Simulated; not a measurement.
# Counting the atoms in a cell of EuRh₂As₂

EuRh₂As₂, tetragonal, space group I4/mmm (No. 139); a = 3.977 Å and c = 11.042 Å. This is the relaxed structure, by LDA.

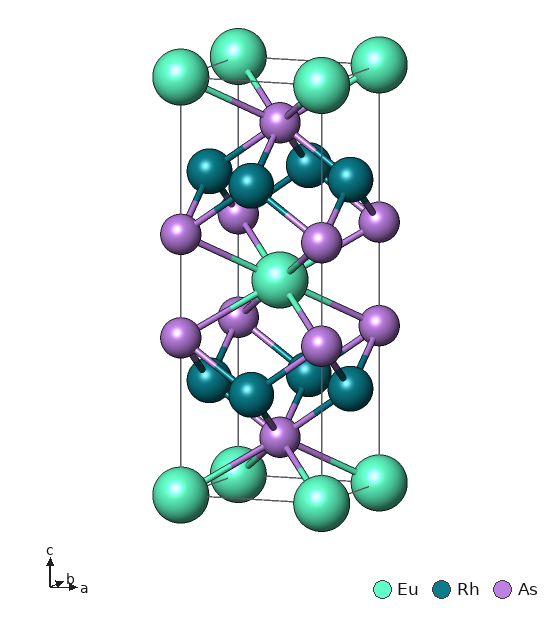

An atom on a face belongs half to this cell, one on an edge a quarter and one at a corner an eighth, since the neighbouring cells share it. That gives:

| element | place | drawn | share of each | atoms |
| --- | --- | --- | --- | --- |
| Eu | at a corner | 8 | 1/8 | 1 |
| Eu | inside | 1 | 1 | 1 |
| Rh | on a face | 8 | 1/2 | 4 |
| As | on an edge | 8 | 1/4 | 2 |
| As | inside | 2 | 1 | 2 |

So the cell holds 2 Eu, 4 Rh and 4 As, which is two formula units of EuRh₂As₂.

Its volume is 174.64 Å³ and the atoms in it weigh 1015.24 u, so the density is 1015.24 × 1.6605 / 174.64 = 9.65 g/cm³.

The run (cell relaxation, LDA, spin-polarised, EuAs2Rh2, 10 atoms, k-mesh 6×6×6, cutoff 420 eV) took 88 s on 4 threads of Intel Xeon 6975P-C (Granite Rapids), shared host.
